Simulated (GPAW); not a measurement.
# Bands of RbH along high-symmetry lines

RbH, cubic, space group Fm3̄m (No. 225), with a = 6.037 Å. The bands below were taken from an LDA calculation by GPAW (a plane-wave cutoff of 600 eV). Dots are the computed points. Zero is the top of the valence band.

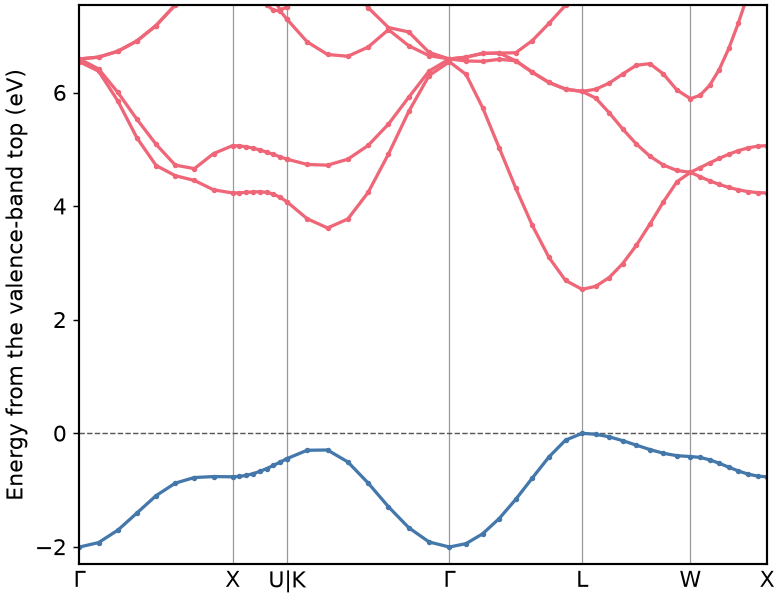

Both band edges lie at L on this path. The gap is 2.54 eV and direct on this path, to within 0.01 eV. The uppermost valence band stands alone and spans 2.0 eV. Gaps from LDA tend to fall short of measured ones, often by a third or more.

| point | highest filled (eV) | lowest empty (eV) | difference (eV) |
| --- | --- | --- | --- |
| Γ | −2.00 | 6.54 | 8.55 |
| X | −0.77 | 4.23 | 5.00 |
| U | −0.45 | 4.08 | 4.52 |
| K | −0.45 | 4.08 | 4.52 |
| L | 0.00 | 2.54 | 2.54 |
| W | −0.41 | 4.60 | 5.01 |

Measured cost of this study's runs, whether or not they are used above (GPAW, LDA, RbH, 2 atoms, cutoff 600 eV), all on 4 MPI ranks of Arm Neoverse V2, shared host:

| run | k-mesh | wall time |
| --- | --- | --- |
| SCF | 8×8×8 | 4.9 s |
| bands | – | 5.7 s |

Each time is that of one step. Some steps read the files of earlier runs, which need not all be listed here.
